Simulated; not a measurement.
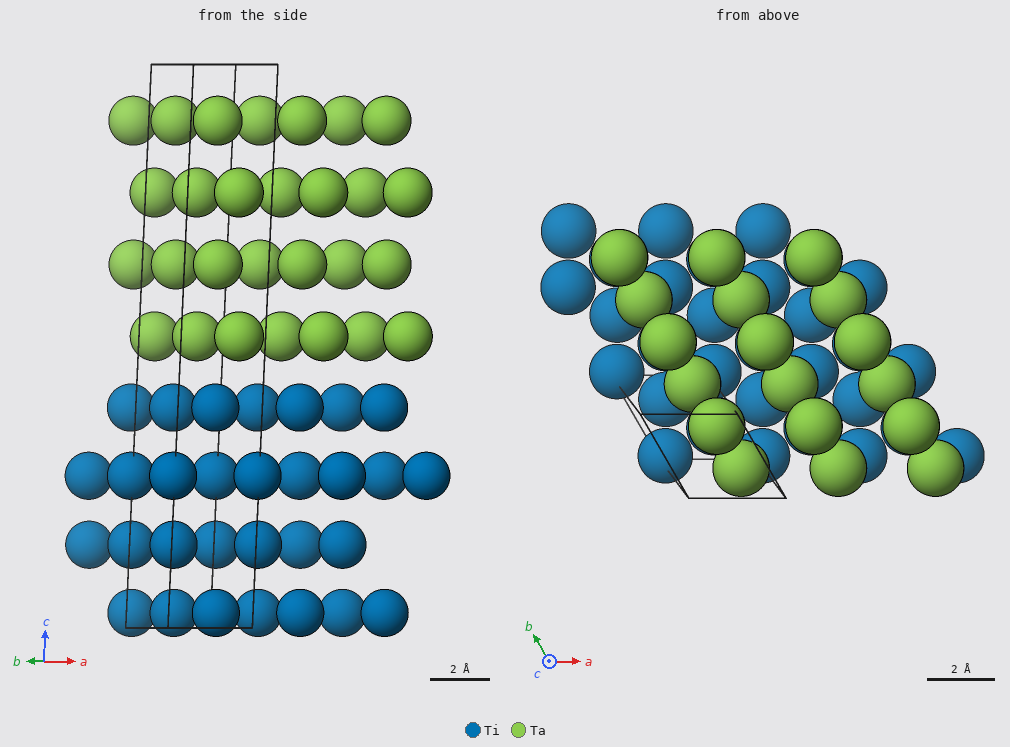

A spheres-only picture of a periodic stack of two materials, seen from the side and from above; the box is the simulation cell in a reduced setting, and 3×3 cells are drawn in the plane (a layer on the cell's face shows at both ends).

Identify both sides of the interface and their planes.

Answer. Ti (1 1 1) (Fm-3m, 4 atoms) and Ta (1 1 1) (Fm-3m, 4 atoms).

Give the in-plane cell and the period of the stack.

Answer. The in-plane vectors are 2.91 and 2.91 Å long, those of Ti, to which Ta is strained; the stack repeats after 19.4 Å.

The atoms and the stacking vector were relaxed with the program, DFT PBE, scalar-relativistic, plane waves, PAW, the in-plane cell held. The two parents, named as they started, are listed structures, not always the stable forms, and thin layers can change their stacking on relaxation.

The PBE cell relaxation behind this (8 atoms in its input) needed 5.9 min on one thread of Arm Neoverse V2, with a peak memory of 0.79 GiB. The host was shared with other jobs. The program was a development build.
